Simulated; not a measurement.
# Se: single points about a listed cell, part 2 of 2

Aim: see how energy, forces, stress and gap of Se answer to further strains and shifts, swapped elements, distortions that keep the symmetry, other functionals. Nothing is relaxed unless a step says so.

DFT PBE, scalar-relativistic, plane waves, PAW.

### 7 A distortion that keeps the symmetry

What differs from the listed cell: strain xx, yy, zz, yz, xz, xy = -2.1, -2.1, -2.1, +0.0, +0.0, +0.0 %.

input.yaml

```yaml
crystal:
  lattice:
    - [2.7514568797, 0.0, 0.0]
    - [0.0, 2.7514568797, 0.0]
    - [0.0, 0.0, 2.7514568797]
  atoms:
    - { symbol: Se, position: [0.0, 0.0, 0.0] }
basis:
  ecutwfc: 420
kpoints:
  mp_grid: { grid: [14, 14, 14] }
hamiltonian:
  xc: pbe
scf:
  occupations: { method: gaussian, width: 0.1 }
output:
  forces: true
  stress: true
  eigenvalues: true
```

Started as:

```bash
$ dft run input.yaml --threads 1 --pin off --max-ram 1331MiB --backend cpu --events-out ev --progress --plain --runs-dir out
```

The program printed, cut to the lines that bear on the results:

```text
Warning: RAYON_NUM_THREADS=1 ignored (pool sized by the plan → 1); use --threads N
[...]
Pseudopotentials: kind: paw
Pseudopotential: Se, paw, valence charge 16, recommended cutoff 420 eV (normal), Se.paw
Functional definition: PBE
[...]
Crystal: 1 atoms, lattice volume = 20.830 Å³
Basis set: ecut = 420 eV, 437 PW (Γ), exchange–correlation on 40×40×40 points (8 copies of the dense FFT grid, shifted against one another)
Bands: 12, of which v1, the nominal top of the filled ones, is band 8 counted from 1 (7 counted from 0)
Symmetry: 48 space group operations
Space group: Pm-3m (ITA 221), of the structure as read, at distance tolerance 2.8e-5 Å
k-points: 120 of 2744
[...]
SCF iter   1: F=—  HF=-5468.871120 eV  |F-HF|=—  |Δ(HF+E_count)|=         —  Δρ=1.45e-3  dr2=4.52e-4  ethr=1.77e-3  ⟨swp⟩=5.3  Hψ=8577  notcnv=0
[...]
SCF iter   6: F=-5468.871253 eV  HF=-5468.871253 eV  |F-HF|=2.62e-9  |Δ(HF+E_count)|=   1.42e-7  Δρ=3.08e-6  dr2=2.31e-9  ethr=2.12e-10  ⟨swp⟩=3.4  Hψ=5595  notcnv=0
[...]
SCF converged after 6 iterations
Free energy (F): -5468.871253 eV
[...]
E sigma→0 (E₀):  -5468.869942 eV
Entropy (-TS):   -0.002622 eV (-2.622 meV/atom)
Fermi energy:    11.214474 eV
[...]
--- Forces (eV/Å), atoms counted from 1 ---
  atom   1  Se    -0.00000000     0.00000000     0.00000000
[...]
--- Stress (GPa, compression-positive) ---
        7.198070       0.000000       0.000000
       -0.000000       7.198070       0.000000
        0.000000       0.000000       7.198070
  P = ⅓ Tr σ = 7.1981 GPa (71.981 kbar)
--- Band table (eV; the first three rows and the last of 120) ---
  k-point 0: bands = ["-37.4953", "-37.4953", "-37.4628", "-37.4628", "-37.4628", "-5.5690", "12.7475", "12.7475", "12.7475", "18.8899", "18.8899", "19.5515"]
[...]
```

Wall time 3.8 s (1 thread of an x86-64 CPU, shared host); peak memory 0.32 GiB.

### 8 A further run, with the input changed

Edit input.yaml of step 7 so:

```diff
@@ -14,6 +14,7 @@
 scf:
-  occupations: { method: gaussian, width: 0.1 }
+  occupations: { method: gaussian, width: 1.0 }
+  max_iter: 60
 output:
   forces: true
+  eigenvalues: true
   stress: true
-  eigenvalues: true
```

Started as:

```bash
$ dft run input.yaml --threads 1 --pin off --max-ram 1331MiB --backend cpu --events-out ev --progress --plain --runs-dir out
```

The program printed, cut to the lines that bear on the results:

```text
Warning: RAYON_NUM_THREADS=1 ignored (pool sized by the plan → 1); use --threads N
band count auto-derived: 13 (N_el = 16.0; filled up to band 8; 12 by the electrons, moments and atoms)
[...]
[... 3 set-up lines as earlier in the session ...]
[...]
Crystal: 1 atoms, lattice volume = 20.830 Å³
Basis set: ecut = 420 eV, 437 PW (Γ), exchange–correlation on 40×40×40 points (8 copies of the dense FFT grid, shifted against one another)
Bands: 13, of which v1, the nominal top of the filled ones, is band 8 counted from 1 (7 counted from 0)
[... 2 set-up lines as earlier in the session ...]
k-points: 120 of 2744
[...]
SCF iter   1: F=—  HF=-5468.983763 eV  |F-HF|=—  |Δ(HF+E_count)|=         —  Δρ=1.80e-3  dr2=7.78e-4  ethr=1.77e-3  ⟨swp⟩=5.0  Hψ=8254  notcnv=0
[...]
SCF iter   6: F=-5468.983832 eV  HF=-5468.983832 eV  |F-HF|=2.67e-9  |Δ(HF+E_count)|=   1.13e-7  Δρ=3.23e-6  dr2=2.31e-9  ethr=9.54e-11  ⟨swp⟩=2.3  Hψ=5304  notcnv=0
[...]
SCF converged after 6 iterations
Free energy (F): -5468.983832 eV
[...]
E sigma→0 (E₀):  -5468.864235 eV
Entropy (-TS):   -0.239195 eV (-239.195 meV/atom)
Fermi energy:    11.237459 eV
[...]
--- Forces (eV/Å), atoms counted from 1 ---
  atom   1  Se    -0.00000000    -0.00000000    -0.00000000
[...]
--- Stress (GPa, compression-positive) ---
        8.306264       0.000000       0.000000
        0.000000       8.306264       0.000000
        0.000000       0.000000       8.306264
  P = ⅓ Tr σ = 8.3063 GPa (83.063 kbar)
--- Band table (eV; the first three rows and the last of 120) ---
  k-point 0: bands = ["-37.4753", "-37.4753", "-37.4427", "-37.4427", "-37.4427", "-5.5623", "12.7540", "12.7540", "12.7540", "18.8944", "18.8944", "19.5571", "34.8439"]
[...]
```

It took 3.8 s on 1 thread of an x86-64 CPU, shared host; peak memory 0.31 GiB.

### 9 Checking the result

The run converged and reported no error. That alone doesn't make the input a sound one.

The suspect setting: scf.occupations.width is 1.0. Occupations are smeared over electronvolts, wider than many features of the bands.

The way back: set scf.occupations.width to 0.1.

```tsv
run	ending	energy change	pressure (GPa)	gap (eV)	force (eV/Å)	cycles	time
step 7	converged	0	7.2	0.00	0.00	6	3.8 s
altered	converged	+5.7 meV/atom (σ→0)	8.3	0.00	0.00	6	3.8 s
```

Changing the smearing moves the energy by +5.7 meV/atom (σ→0 values), and the pressure goes from 7.2 to 8.3 GPa.

### 10 A change within a subgroup

What differs from the listed cell: strain xx, yy, zz, yz, xz, xy = +1.8, +4.8, +1.8, +0.0, +0.0, +0.0 %.

input.yaml

```yaml
crystal:
  lattice:
    - [2.8619120064, 0.0, 0.0]
    - [0.0, 2.946228897, 0.0]
    - [0.0, 0.0, 2.8619120064]
  atoms:
    - { symbol: Se, position: [0.0, 0.0, 0.0] }
basis:
  ecutwfc: 420
kpoints:
  mp_grid: { grid: [12, 12, 12] }
hamiltonian:
  xc: pbe
scf:
  occupations: { method: gaussian, width: 0.1 }
output:
  forces: true
  stress: true
  eigenvalues: true
  write_density: true
  write_potential: true
  elf: true
  volumetric_format: npy
```

Started as:

```bash
$ dft run input.yaml --threads 1 --pin off --max-ram 1331MiB --backend cpu --events-out ev --progress --plain --runs-dir out
```

The program printed, cut to the lines that bear on the results:

```text
Warning: RAYON_NUM_THREADS=1 ignored (pool sized by the plan → 1); use --threads N
[...]
[... 3 set-up lines as earlier in the session ...]
[...]
Crystal: 1 atoms, lattice volume = 24.131 Å³
Basis set: ecut = 420 eV, 461 PW (Γ), exchange–correlation on 40×40×40 points (8 copies of the dense FFT grid, shifted against one another)
Bands: 12, of which v1, the nominal top of the filled ones, is band 8 counted from 1 (7 counted from 0)
Symmetry: 16 space group operations
Space group: P4/mmm (ITA 123), of the structure as read, at distance tolerance 2.9e-5 Å
k-points: 196 of 1728
[...]
SCF iter   1: F=—  HF=-5468.882119 eV  |F-HF|=—  |Δ(HF+E_count)|=         —  Δρ=1.32e-3  dr2=3.61e-4  ethr=1.77e-3  ⟨swp⟩=5.2  Hψ=14151  notcnv=0
[...]
SCF iter   6: F=-5468.882324 eV  HF=-5468.882324 eV  |F-HF|=3.46e-11  |Δ(HF+E_count)|=   1.04e-9  Δρ=1.11e-6  dr2=1.97e-10  ethr=1.63e-11  ⟨swp⟩=4.4  Hψ=11508  notcnv=0
[...]
SCF converged after 6 iterations
Free energy (F): -5468.882324 eV
[...]
E sigma→0 (E₀):  -5468.880771 eV
Entropy (-TS):   -0.003106 eV (-3.106 meV/atom)
Fermi energy:    8.694761 eV
[...]
--- Forces (eV/Å), atoms counted from 1 ---
  atom   1  Se     0.00000000    -0.00000000     0.00000000
[...]
--- Stress (GPa, compression-positive) ---
       -3.022134       0.000000       0.000000
        0.000000      -4.999448       0.000000
        0.000000       0.000000      -3.022134
  P = ⅓ Tr σ = -3.6812 GPa (-36.812 kbar)
--- Band table (eV; the first three rows and the last of 196) ---
  k-point 0: bands = ["-39.7506", "-39.7314", "-39.7305", "-39.7195", "-39.7195", "-6.7968", "9.5354", "10.2108", "10.2108", "15.9349", "16.7590", "16.7595"]
[...]
```

Run time: 5.7 s. Hardware: 1 thread of an x86-64 CPU, shared host; peak memory 0.34 GiB.

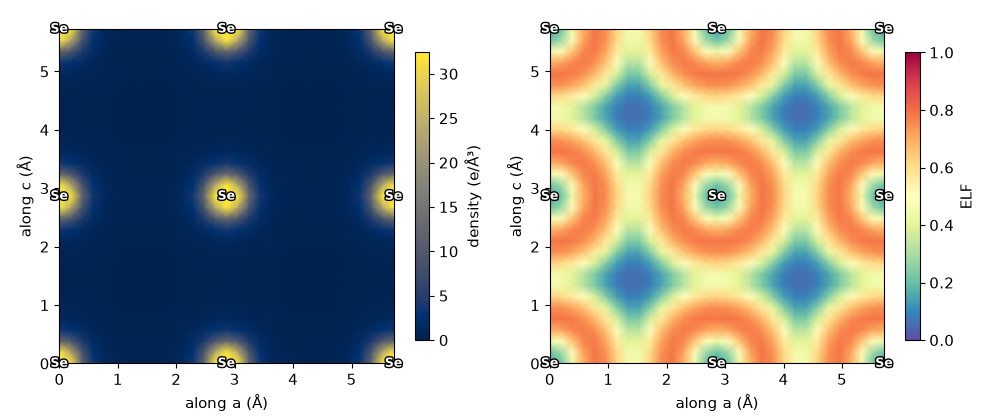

Density (left) and ELF (right) in a lattice plane of the grid's cell (edges 2.86 and 2.86 Å, at 0.000 of the third edge), which holds Se. Only atoms in the plane are labelled; the density scale stops at 32.41 e/Å³. Both are smooth fields of the valence electrons: close to the nuclei they are not physical.

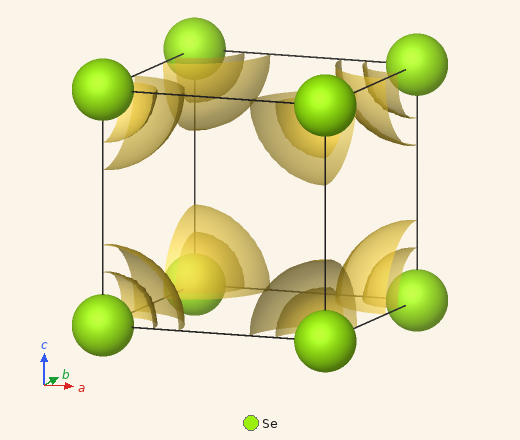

Surface of ELF = 0.74, drawn in one cell.

Outside the cores ELF peaks at 0.80 in the shell around Se, 0.8 Å from Se.

### 11 Changing settings: occupations.method methfessel_paxton, occupations.width 0.005

input.yaml

```yaml
crystal:
  lattice:
    - [2.8619120064, 0.0, 0.0]
    - [0.0, 2.946228897, 0.0]
    - [0.0, 0.0, 2.8619120064]
  atoms:
    - { symbol: Se, position: [0.0, 0.0, 0.0] }
basis:
  ecutwfc: 420
kpoints:
  mp_grid: { grid: [12, 12, 12] }
hamiltonian:
  xc: pbe
scf:
  occupations: { method: methfessel_paxton, width: 0.005 }
output:
  forces: true
  eigenvalues: true
  stress: true
```

Started as:

```bash
$ dft run input.yaml --threads 1 --pin off --max-ram 1331MiB --backend cpu --events-out ev --progress --plain --runs-dir out
```

The program printed, cut to the lines that bear on the results:

```text
Warning: RAYON_NUM_THREADS=1 ignored (pool sized by the plan → 1); use --threads N
[...]
[... 3 set-up lines as earlier in the session ...]
[...]
Crystal: 1 atoms, lattice volume = 24.131 Å³
Basis set: ecut = 420 eV, 461 PW (Γ), exchange–correlation on 40×40×40 points (8 copies of the dense FFT grid, shifted against one another)
Bands: 12, of which v1, the nominal top of the filled ones, is band 8 counted from 1 (7 counted from 0)
[... 2 set-up lines as earlier in the session ...]
k-points: 196 of 1728
[...]
SCF iter   1: F=—  HF=-5468.880597 eV  |F-HF|=—  |Δ(HF+E_count)|=         —  Δρ=1.38e-3  dr2=3.91e-4  ethr=1.77e-3  ⟨swp⟩=6.1  Hψ=14488  notcnv=0
[...]
SCF iter   6: F=-5468.880825 eV  HF=-5468.880825 eV  |F-HF|=6.61e-8  |Δ(HF+E_count)|=   2.26e-7  S|Δr|=    0.00e0  Δρ=1.60e-5  dr2=6.09e-8  ethr=6.25e-10  ⟨swp⟩=5.5  Hψ=10493  notcnv=0
[...]
SCF converged after 6 iterations
Stability not checked: this state was not tested for a lower state beside it, because cold or Methfessel-Paxton smearing, or corrected tetrahedra, fill the levels in a way that the test cannot read (fill_not_monotonic; see scf.lower_state_search)
Free energy (F): -5468.880825 eV
[...]
E sigma→0 (E₀):  -5468.880824 eV
Entropy (-TS):   -0.000007 eV (-0.007 meV/atom)
Fermi energy:    8.728557 eV
[...]
--- Forces (eV/Å), atoms counted from 1 ---
  atom   1  Se     0.00000000    -0.00000000     0.00000000
[...]
--- Stress (GPa, compression-positive) ---
       -2.910413       0.000000       0.000000
        0.000000      -5.274846       0.000000
        0.000000       0.000000      -2.910413
  P = ⅓ Tr σ = -3.6986 GPa (-36.986 kbar)
--- Band table (eV; the first three rows and the last of 196) ---
  k-point 0: bands = ["-39.7505", "-39.7325", "-39.7313", "-39.7210", "-39.7210", "-6.7971", "9.5337", "10.2112", "10.2112", "15.9337", "16.7582", "16.7605"]
[...]
```

It took 5.4 s on 1 thread of an x86-64 CPU, shared host; peak memory 0.35 GiB.

```tsv
run	ending	energy change	pressure (GPa)	gap (eV)	force (eV/Å)	cycles	time
step 10	converged	0	-3.7	0.00	0.00	6	5.7 s
variant	converged	-0.1 meV/atom (σ→0)	-3.7	0.00	0.00	6	5.4 s
```

Changing the smearing hardly moves the energy: -0.1 meV/atom.

### 12 All points side by side

What follows sums up all 2 parts.

```
step                                                case  energy (meV/atom)  pressure (GPa)  largest force (eV/Å)  gap on the mesh (eV)
   2                 functional and cell changed: r2SCAN                n/a            -6.6                  0.00                  0.00
   4  substitution of an element, cell strained: Se → Te                n/a             3.7                  0.00                  0.00
   5                a distortion that keeps the symmetry               +0.0            -5.7                  0.00                  0.00
   7                a distortion that keeps the symmetry               -9.4             7.2                  0.00                  0.00
  10                          a change within a subgroup             -20.2*            -3.7                  0.00                  0.00
```

Energies are counted from step 5, with the smearing taken to zero; a star marks another k mesh, which can shift energies by itself, so starred rows don't rank against the others. Other atoms or functionals have another zero of energy (n/a). A gap of 0.00 means none on the mesh at this level.

In words: The distorted cells of the listed formula and level show no gap on the mesh. Spin-orbit coupling is left out for Te. Spin polarisation is off in the runs that give these values; a magnetic solution could lie lower.
